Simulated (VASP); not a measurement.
# Bands of NiS₂ along high-symmetry lines

NiS₂, trigonal, space group R3̄m (No. 166); a = 3.313 Å and c = 18.437 Å. The bands below were computed with PBEsol and spin–orbit coupling in VASP (10 × 10 × 10 k-points). Zero is the top of the valence band.

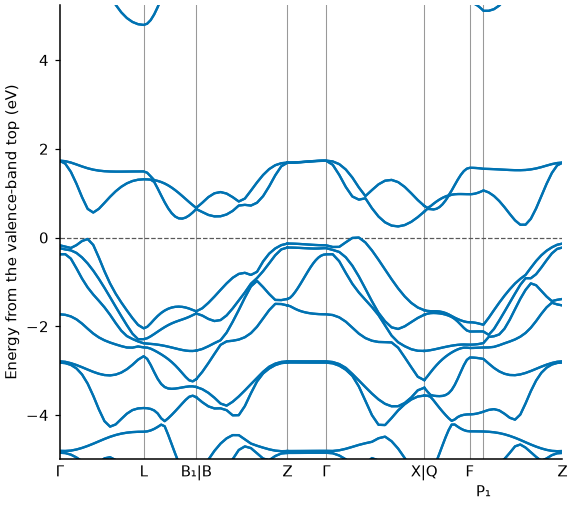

**Where on the path does the valence band peak?** Between Γ and X (about 33 % of the way from Γ).

**Where is the bottom of the conduction band?** Between X and Γ (about 27 % of the way from X).

**Is the gap on this path direct, and how large is it?** Indirect, 0.25 eV; the smallest vertical gap is 0.68 eV.

Gaps from PBEsol tend to fall short of measured ones, often by a third or more. The run says nothing on whether this crystal structure is the stable one.

Measured cost: 4.8 min on 4 MPI ranks of Intel Xeon 6975P-C (Granite Rapids), shared host (VASP, SCF and bands, PBEsol, spin-orbit, NiS2, 3 atoms, k-mesh 10×10×10, cutoff 400 eV).
